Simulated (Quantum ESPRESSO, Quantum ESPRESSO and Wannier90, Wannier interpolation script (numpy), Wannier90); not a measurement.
# AlFe3: Hall response at cheaper and tighter settings

Aim: repeat the whole chain for AlFe3 with tighter settings, and see what each step buys.

Main program and level: Quantum ESPRESSO and Wannier90; PBE, plane waves, spinors with spin–orbit coupling; Wannier interpolation.

### 1. The structure

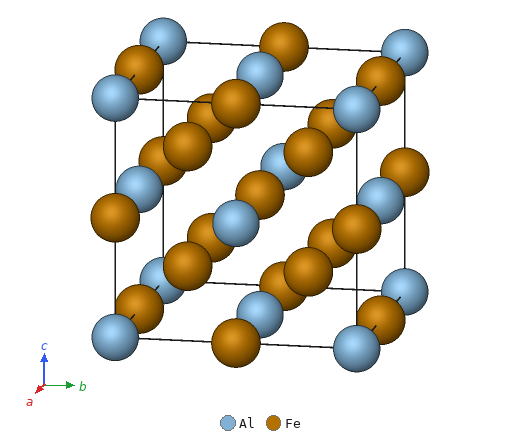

The cell as given, slightly off an axis (aluminium light blue, iron orange). This picture shows the conventional cell, with its axes. Some periodic images of atoms are drawn too.

The cell is taken from the Materials Project. The cell comes from a database of computed structures and need not be a phase that has been made.

### 2. SCF on spinors, Quantum ESPRESSO

Anomalous and spin Hall currents need spin–orbit coupling here, so the states are spinors from the start. The run fixes the density and the energy scale for the windows of the Wannier step. With the coupling on, the direction of the moments lowers the symmetry and decides which components may be finite.

Starting order: parallel moments, majority spin along (0.00, 0.00, 1.00).

Input file scf.in:

```
&control
  calculation = 'scf', prefix = 'w', outdir = './tmp', pseudo_dir = './pseudo'
/
&system
  ibrav = 0, nat = 4, ntyp = 2
  ecutwfc = 68
  occupations = 'smearing', smearing = 'fd', degauss = 0.003675
  nbnd = 89
  noncolin = .true., lspinorb = .true.
  starting_magnetization(2) = 0.262, angle1(2) = 0.0000, angle2(2) = 0.0000
/
&electrons
  conv_thr = 1e-09, mixing_beta = 0.4, mixing_mode = 'plain', electron_maxstep = 100
/
CELL_PARAMETERS angstrom
 0.00000000 2.88714215 2.88714215
 2.88714215 0.00000000 2.88714215
 2.88714215 2.88714215 0.00000000
ATOMIC_SPECIES
 Al 1.0 Al.upf
 Fe 1.0 Fe.upf
ATOMIC_POSITIONS crystal
 Al 0.00000000 0.00000000 0.00000000
 Fe 0.50000000 0.50000000 0.50000000
 Fe 0.25000000 0.25000000 0.25000000
 Fe 0.75000000 0.75000000 0.75000000
K_POINTS automatic
 5 5 5 0 0 0
```

On the command line:

```sh
$ OMP_NUM_THREADS=1 mpirun -n 4 pw.x -nk 4 -in scf.in > scf.out
```

Log:

```text
[excerpt: banner, timings and solver notes left out]
Program PWSCF v.7.5 starts
     bravais-lattice index     =            0
     lattice parameter (alat)  =       7.7158  a.u.
     unit-cell volume          =     324.8113 (a.u.)^3
     number of atoms/cell      =            4
     number of atomic types    =            2
     number of electrons       =        51.00
     number of Kohn-Sham states=           89
[...]
Called by *egterg:
     Called by h_psi:
                                        0.00s GPU  (     271 calls)
     General routines
     Parallel routines
=------------------------------------------------------------------------------=
   JOB DONE.
=------------------------------------------------------------------------------=
=------------------------------------------------------------------------------=
   JOB DONE.
=------------------------------------------------------------------------------=
[key lines of the parts left out:]
total magnetization       =    -0.00    -0.00     6.25 Bohr mag/cell
!    total energy              =    -756.52644180 Ry
the Fermi energy is    15.8198 ev
convergence has been achieved in  15 iterations
```

The job ended after 96 s (4 MPI ranks of Arm Neoverse V2, shared host).

This step gave:

```
Fermi energy           : 15.82 eV
magnetization          : 0, 0, 6.25 μB
absolute magnetization : 7.04 μB
```

The run ends ferromagnetic, in the typed pattern.

### 3. States on the Wannier mesh

This interface needs every point of a uniform mesh, without symmetry, and many empty states for the outer window.

Input file nscf.in:

```
&control
  calculation = 'nscf', prefix = 'w', outdir = './tmp', pseudo_dir = './pseudo', verbosity = 'low'
/
&system
  ibrav = 0, nat = 4, ntyp = 2
  ecutwfc = 68
  occupations = 'smearing', smearing = 'fd', degauss = 0.003675
  nbnd = 150
  noncolin = .true., lspinorb = .true.
  starting_magnetization(2) = 0.262, angle1(2) = 0.0000, angle2(2) = 0.0000
  nosym = .true., noinv = .true.
/
&electrons
  conv_thr = 1e-09, mixing_beta = 0.4, mixing_mode = 'plain', electron_maxstep = 100, diago_full_acc = .true.
/
CELL_PARAMETERS angstrom
 0.00000000 2.88714215 2.88714215
 2.88714215 0.00000000 2.88714215
 2.88714215 2.88714215 0.00000000
ATOMIC_SPECIES
 Al 1.0 Al.upf
 Fe 1.0 Fe.upf
ATOMIC_POSITIONS crystal
 Al 0.00000000 0.00000000 0.00000000
 Fe 0.50000000 0.50000000 0.50000000
 Fe 0.25000000 0.25000000 0.25000000
 Fe 0.75000000 0.75000000 0.75000000
K_POINTS crystal
64
 0.0000000000 0.0000000000 0.0000000000 0.01562500
 0.0000000000 0.0000000000 0.2500000000 0.01562500
 0.0000000000 0.0000000000 0.5000000000 0.01562500
 ... (the rest of the uniform mesh)
```

On the command line:

```sh
$ OMP_NUM_THREADS=1 mpirun -n 4 pw.x -nk 4 -in nscf.in > nscf.out
```

Log:

```text
[excerpt: banner, timings and solver notes left out]
[banner, memory and clock lines left out]
     bravais-lattice index     =            0
     lattice parameter (alat)  =       7.7158  a.u.
     unit-cell volume          =     324.8113 (a.u.)^3
     number of atoms/cell      =            4
     number of atomic types    =            2
     number of electrons       =        51.00
     number of Kohn-Sham states=          150
     kinetic-energy cutoff     =      68.0000  Ry
     charge density cutoff     =     272.0000  Ry
[...]
48.5576  48.8480  49.2869  49.3098  49.4845  49.5045  50.5889  51.0857
    51.3520  51.3706  51.6034  51.6207  52.2156  52.4079  54.2114  54.2550
    54.6394  54.7002  54.7437  54.9370  55.8375  55.8534  55.9680  55.9839
    56.4146  56.7040  59.2887  59.3227  59.6381  59.6672  59.9272  60.1143
    60.1302  60.1305  60.4645  60.5507  60.5541  60.8412
     the Fermi energy is    15.7578 ev
     (compare with:    15.8198 eV, computed in scf)
     XML data file, pseudopotentials, collected wavefunctions
                                        0.00s GPU  (     588 calls)
                                        0.00s GPU  (     588 calls)
```

Wall time 5.1 min (4 MPI ranks).

### 4. Overlaps, projections and spin matrices

Overlaps between neighbouring points give spreads and the position operator; the spin matrices serve the spin current.

Input file pw2wan.in:

```
&inputpp
  outdir = './tmp', prefix = 'w', seedname = 'w'
  write_mmn = .true., write_amn = .true., write_spn = .true., spn_formatted = .true.
/
```

On the command line:

```sh
$ OMP_NUM_THREADS=1 mpirun -n 4 pw2wannier90.x -in pw2wan.in > pw2wannier90.out
```

Log:

```text
[excerpt: banner, timings and solver notes left out]
[banner, memory and clock lines left out]
     Reading nscf_save data
     ./tmp/w.save/
     IMPORTANT: XC functional enforced from input :
     Exchange-correlation= PBE
                           (   1   4   3   4   0   0   0)
     Any further DFT definition will be discarded
     Please, verify this is what you really want
     Reading collected, re-writing distributed wavefunctions
      Spin CASE ( non-collinear )
  Wannier mode is: standalone
  -----------------
  *** Reading nnkp
  -----------------
[...]
0.000000    0.000000    0.000000  1  1  1    1.000000
[... cut ...]
  *** Compute  A projections
  Number of local k points =       64
  AMN calculated
  ---------------
  *** Compute  M
  ---------------
  Number of local k points =       64
  MMN calculated
  ------------------
  *** Compute  Spin
  ------------------
  Number of local k points =       64
  SPIN calculated
  *** Orbital terms are not computed
  *** SHC terms are not computed
  ----------------
  *** Write bands
  ----------------
  *** Plot info is not printed
  *** Parity info is not printed
  ------------
  *** Stop pp
  ------------
     Internal routines:
     Internal routines:
```

It took 59 s on 4 MPI ranks.

### 5. Subspace and localisation

Wannier90 first disentangles the subspace, then fixes the gauge.

Input file w.win:

```
num_wann = 62
num_bands = 126
exclude_bands = 1-24
dis_win_max = 59.11
dis_froz_max = 17.82
dis_num_iter = 200
dis_conv_tol = 1e-7
dis_mix_ratio = 0.8
num_iter = 200
conv_tol = 1e-6
conv_window = 4
num_print_cycles = 50
guiding_centres = true
spinors = true
spn_formatted = true
write_u_matrices = true
begin projections
f=0.000000,0.000000,0.000000:s;p
f=0.500000,0.500000,0.500000:s;p;d
f=0.250000,0.250000,0.250000:s;p;d
f=0.750000,0.750000,0.750000:s;p;d
end projections
begin unit_cell_cart
ang
 0.00000000 2.88714215 2.88714215
 2.88714215 0.00000000 2.88714215
 2.88714215 2.88714215 0.00000000
end unit_cell_cart
begin atoms_frac
Al 0.00000000 0.00000000 0.00000000
Fe 0.50000000 0.50000000 0.50000000
Fe 0.25000000 0.25000000 0.25000000
Fe 0.75000000 0.75000000 0.75000000
end atoms_frac
mp_grid = 4 4 4
begin kpoints
 0.0000000000 0.0000000000 0.0000000000
 0.0000000000 0.0000000000 0.2500000000
 0.0000000000 0.0000000000 0.5000000000
 ... (the rest of the uniform mesh)
end kpoints
```

On the command line:

```sh
$ OMP_NUM_THREADS=1 mpirun -n 4 wannier90.x w > wannier90.out
```

Log:

```text
[excerpt: banners, tables of k-points and intermediate centres left out]
                                    SYSTEM
                                    ------
                              Lattice Vectors (Ang)
                    a_1     0.000000   2.887142   2.887142
                    a_2     2.887142   0.000000   2.887142
                    a_3     2.887142   2.887142   0.000000
                   Unit Cell Volume:      48.13207  (Ang^3)
                        Reciprocal-Space Vectors (Ang^-1)
                    b_1    -1.088132   1.088132   1.088132
[...]
 All done: wannier90 exiting
```

Wannier90's subspace iteration was stopped at its cap, which is common practice; the check of the interpolation is the first test of the model.

Numbers from this step:

```
gauge-invariant spread : 38.52 Å²
diagonal spread        : 7.24e-4 Å²
off-diagonal spread    : 9.236 Å²
total spread           : 47.76 Å²
```

Interpolated by postw90 (geninterp) along a path through the zone, the model misses the run's bands near the Fermi energy by 7.7 meV r.m.s. (42 meV at most).

### 6. Interpolation on dense meshes

Now the model is summed over the zone. Several meshes show the convergence; the finer ones use the symmetry of the state to skip equivalent points.

A script takes Wannier90's subspace and gauge as they are, with no iterations of its own, and reads the exact spin matrices. Pairs of states closer than 0.02 eV are damped in the spin and orbital sums (the key broadening serves the optics alone). Meshes are rounded to multiples of the Wannier mesh, and the results are averaged over the point group, which imposes its zeros and equalities. Vectors are given as (σ_yz, σ_zx, σ_xy). The axis is that of the majority spin, which the programs print as a positive magnetization (up less down electrons); the magnetic moment of electrons points against their spin, so papers that count along it give the other sign.

Input file berry.in:

```
seed = w
model = wannier90
reduce_mesh = true
fermi_energy = 15.81980
temperature = 300
threads = 4
electrons = 27
moments = 0.000 0.000 -0.100  0.000 0.000 2.453  -0.000 -0.000 2.076  -0.000 -0.000 2.076
meshes = 20 20 20  40 40 40  64 64 64
outer_window = 6.01 59.11
frozen_window = 6.01 17.82
broadening = 0.05
plane = -0.5 -0.0 -0.5  1 0 0  0 0 1
plane_points = 61
node_window = 0.2
node_mesh = 10
```

On the command line:

```sh
$ python berry.py berry.in
```

Log:

```text
Wannier interpolation of Berry-phase quantities

 bands 126, functions 62, k-points 64 (4 4 4), neighbours 8
 states in the outer window: 113 to 124; frozen: 32 to 38
 subspace: Omega_I = 38.5186 A^2 [...]; least singular value of the projections 2.64e-01; [...]; share on the trial orbitals 0.9761
 total spread 47.7553 A^2
   n      centre (A)                     spread (A^2)
   1    0.3491   -0.2662   -0.2497     1.0046
   2    0.2852   -0.2823   -0.3105     1.0057
   3    0.0512   -0.0808    0.4958     1.0033
   4    0.1143   -0.1151    0.4805     1.0052
   5   -0.4586   -0.1486   -0.1501     1.0039
   6   -0.4896   -0.0982   -0.0881     1.0052
[...]
sums are averaged over 16 operations of the point group (8 with time reversal)
 Fermi level of the model for 27 electrons at 300 K: 15.7998 eV (-20 meV from the typed one)
 model ready after 15 s

 anomalous Hall conductivity at the Fermi level (S/cm)
   mesh            T = 0: yz          zx          xy    |  T: yz          zx          xy       seconds   points summed
   20   20   20          0.0         0.0      -694.3  |         0.0         0.0      -599.3      21.2      8000
   40   40   40          0.0         0.0     -1168.0  |         0.0         0.0      -554.4      17.5      6528
   64   64   64          0.0         0.0      -586.4  |         0.0         0.0      -561.3      59.6     22336
 mesh 20 20 20: spin Hall z:xy x:yz y:zx    -158.2      64.1     106.6; orbital    1776.4    1797.0    1779.8; Nernst   0.000   0.000  -4.072
 mesh 40 40 40: spin Hall z:xy x:yz y:zx    -169.5      50.3      92.7; orbital    1766.1    1801.0    1773.3; Nernst   0.000   0.000  -3.314
 mesh 64 64 64: spin Hall z:xy x:yz y:zx    -168.5      56.4     101.1; orbital    1771.8    1805.9    1780.4; Nernst   0.000   0.000  -3.573
 largest part removed by the averaging on the shifted mesh 20 20 20 (noise of model and mesh): ahc 46, shc 26, ohc 21

 at the Fermi level, T = 300 K: states below 27.000, density of states 4.013 /eV a cell
 anomalous Nernst conductivity yz zx xy (A/(m K)):     0.000     0.000    -3.573
 plasma energies xx yy zz (eV):    4.501    4.501    4.501
 spin moment of the model (muB):    0.000    0.000    6.346
 orbital moment about the atoms (muB):   0.0000   0.0000   0.2337
 spin Hall conductivity ((hbar/e) S/cm); rows current, columns field
   x         0.0        0.0        0.0
             0.0        0.0       56.4
             0.0     -101.1        0.0
   y         0.0        0.0      -56.4
             0.0        0.0        0.0
           101.1        0.0        0.0
   z         0.0     -168.5        0.0
           168.5        0.0        0.0
             0.0        0.0        0.0
 orbital (atom-centred) Hall conductivity ((hbar/e) S/cm); rows current, columns field
   x         0.0        0.0        0.0
             0.0        0.0     1805.9
             0.0    -1780.4        0.0
   y         0.0        0.0    -1805.9
             0.0        0.0        0.0
          1780.4        0.0        0.0
   z         0.0     1771.8        0.0
         -1771.8        0.0        0.0
             0.0        0.0        0.0
[...]
curvature map on 61 x 61 points: largest |Omega| x y z (A^2)     1506.2      467.5     3009.2

 touching points of neighbouring bands within 0.2 eV: 40 found (26 s; the search isn't exhaustive)
    k (fractional)              lower band  E-EF (eV)  Chern number
  -0.2971  -0.0047  -0.3033       26       0.168 line or unresolved
   0.3150   0.0077   0.3234       26       0.123 line or unresolved
  -0.4181   0.1774   0.0027       27      -0.161 line or unresolved
   0.1436   0.4374   0.0005       26      -0.091 line or unresolved
   0.0213   0.3853   0.4115       26       0.008 line or unresolved
  -0.3474   0.0107  -0.3410       26       0.055 line or unresolved
   0.4353   0.1399  -0.0023       26      -0.089 line or unresolved
  -0.1739   0.4219   0.0001       27      -0.161 line or unresolved
   0.1722  -0.4232  -0.0001       27      -0.160 line or unresolved
   0.0124  -0.3851  -0.3621       26       0.017 line or unresolved
  -0.2685   0.3320   0.0051       26      -0.198 line or unresolved
   0.0081   0.4239   0.4173       28       0.018 line or unresolved
   0.4229  -0.1720  -0.0020       27      -0.159 line or unresolved
   0.3269  -0.2719  -0.0056       26      -0.198 line or unresolved
  -0.4223  -0.4229  -0.0006       27      -0.046 line or unresolved
   0.4140   0.4141  -0.0007       28       0.037 line or unresolved
   0.3132  -0.2907   0.0119       26      -0.199 line or unresolved
   0.4154  -0.0005   0.4060       28       0.070 line or unresolved
  -0.2914   0.3125   0.0095       26      -0.199 line or unresolved
   0.4452   0.4444   0.2528       27      -0.061 line or unresolved
   0.2892  -0.3887   0.3225       27      -0.186 line or unresolved
  -0.0006   0.0021   0.3589       28       0.192       -1
  -0.3580  -0.3583  -0.3592       28       0.189       -1
   0.4944   0.2433  -0.2648       29      -0.091 line or unresolved
   0.2375  -0.4966  -0.2582       29      -0.093 line or unresolved
  -0.3893   0.2889   0.3231       27      -0.185 line or unresolved
  -0.1924  -0.1912   0.2530       27      -0.061 line or unresolved
   0.3571   0.3593   0.3575       28       0.193       +1
   0.4890  -0.2538   0.2371       29      -0.087 line or unresolved
  -0.2398   0.4948   0.2546       29      -0.092 line or unresolved
  -0.4606  -0.4587  -0.0090       29       0.041 line or unresolved
  -0.3576   0.0008   0.0022       28       0.183       -1
   0.0300  -0.4492   0.1058       28      -0.074 line or unresolved
   0.4848   0.4211  -0.0617       29      -0.020 line or unresolved
  -0.3799   0.1200   0.4986       28      -0.163 line or unresolved
   0.4430   0.4424  -0.4374       27      -0.121       -1
   0.1204  -0.3883   0.4925       28      -0.161 line or unresolved
   0.4235   0.4849  -0.0610       29      -0.017 line or unresolved
   0.4135   0.4137   0.0002       27       0.037 line or unresolved
  -0.1529  -0.1487   0.4098       27      -0.150 line or unresolved

 done after 157 s
```

Run time: 2.6 min. Hardware: 4 threads; peak memory 0.97 GiB; 7.8 min of CPU time.

The model follows the run's bands within 1.5 eV of the Fermi energy to 7.7 meV r.m.s. and 42 meV at worst, inside the 50 and 400 meV that were set as limits.

On the meshes from coarse to fine the Hall conductivity along the spin axis at 300 K reads -599, -554 and -561 S/cm. The last step changes it by about 1 %, so at the Fermi energy the sum has settled for this model.

On the meshes from coarse to fine the spin Hall component z:xy at 300 K reads -158, -170 and -168 (hbar/e) S/cm. The last step changes it by under 1 %, so at the Fermi energy the sum has settled for this model.

T = 300 K, mesh [64, 64, 64]. Table of anomalous Hall conductivity, xy by shift of the Fermi energy, zero at the neutral filling:

| shift of the Fermi energy (eV) | anomalous Hall conductivity, xy (S/cm) |
| --- | --- |
| -1.4 | -168 |
| -1.2 | -128 |
| -1.0 | -61.2 |
| -0.8 | -702 |
| -0.6 | -1257 |
| -0.4 | -910 |
| -0.2 | -405 |
| 0.0 | -561 |
| 0.2 | -78.6 |
| 0.4 | -152 |
| 0.6 | -150 |
| 0.8 | -97 |
| 1.0 | -196 |
| 1.2 | -366 |
| 1.4 | -269 |

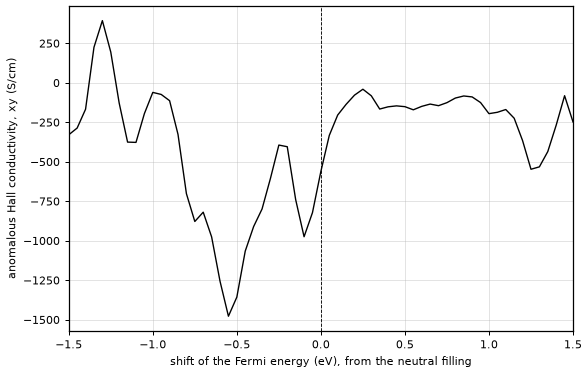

Anomalous Hall conductivity, xy, plotted against shift of the Fermi energy.

T = 300 K, mesh [64, 64, 64]. The spin Hall conductivity, z:xy by shift of the Fermi energy, zero at the neutral filling:

| shift of the Fermi energy (eV) | spin Hall conductivity, z:xy ((hbar/e) S/cm) |
| --- | --- |
| -1.4 | -12.1 |
| -1.2 | -126 |
| -1.0 | -0.9 |
| -0.8 | 62.4 |
| -0.6 | 382 |
| -0.4 | -155 |
| -0.2 | -105 |
| 0.0 | -168 |
| 0.2 | 1.7 |
| 0.4 | 20.1 |
| 0.6 | 21.0 |
| 0.8 | 65.1 |
| 1.0 | 62 |
| 1.2 | 99.7 |
| 1.4 | 256 |

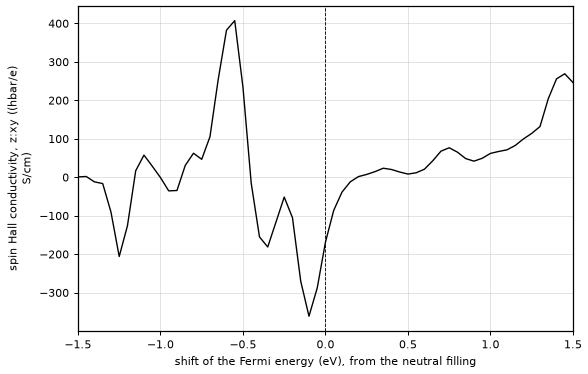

Spin Hall conductivity, z:xy against shift of the Fermi energy.

### 7. The state with spin–orbit coupling, Quantum ESPRESSO

The chain is run anew with the cutoff, the self-consistent mesh and the top of the frozen window raised together, so their effects aren't told apart.

Starting order: parallel moments, majority spin along (0.00, 0.00, 1.00).

scf.in, as its differences from that of step 2:

```diff
@@ -5,3 +5,3 @@
   ibrav = 0, nat = 4, ntyp = 2
-  ecutwfc = 68
+  ecutwfc = 77
   occupations = 'smearing', smearing = 'fd', degauss = 0.003675
@@ -27,2 +27,2 @@
 K_POINTS automatic
- 5 5 5 0 0 0
+ 6 6 6 0 0 0
```

On the command line:

```sh
$ OMP_NUM_THREADS=1 mpirun -n 4 pw.x -nk 4 -in scf.in > scf.out
```

Log:

```text
[excerpt: banner, timings and solver notes left out]
[banner, memory and clock lines left out]
     bravais-lattice index     =            0
     lattice parameter (alat)  =       7.7158  a.u.
     unit-cell volume          =     324.8113 (a.u.)^3
     number of atoms/cell      =            4
     number of atomic types    =            2
     number of electrons       =        51.00
[...]
xc contribution           =    -108.97083410 Ry
     ewald contribution        =    -476.56133647 Ry
     total magnetization       =     0.00    -0.00     6.42 Bohr mag/cell
     absolute magnetization    =     7.18 Bohr mag/cell
     convergence has been achieved in  14 iterations
     XML data file, charge density, pseudopotentials, collected wavefunctions
                                        0.00s GPU  (     401 calls)
                                        0.00s GPU  (     401 calls)
[key lines of the parts left out:]
!    total energy              =    -756.61658996 Ry
the Fermi energy is    15.8445 ev
```

Elapsed: 2.6 min, on 4 MPI ranks; 10 min of CPU time.

This step gave:

```
Fermi energy           : 15.84 eV
magnetization          : 0, 0, 6.42 μB
absolute magnetization : 7.18 μB
```

The run ends ferromagnetic, in the typed pattern.

Against the run before, the free energy moves by -307 meV an atom.

(Continued in part 2 of 3.)

[Logs and program files are shortened in this print: banners, set-up blocks, solver, clock and traceback lines can be left out without a mark of their own.]

[Logs are printed without paths, hosts, clocks, repeated set-up lines and the standing remarks that a program may print on its own settings, such as how far it seeks lower states.]

[Hosts, paths, dates, database ids (printed as entryN), source tags and the programs' standing remarks are cut or masked in the printed files.]

[Where a cell is said to come from a database of computed structures, the database is the Materials Project.]

[Lattice constants of own cells that a recipe calls measured were typed without a cited source.]
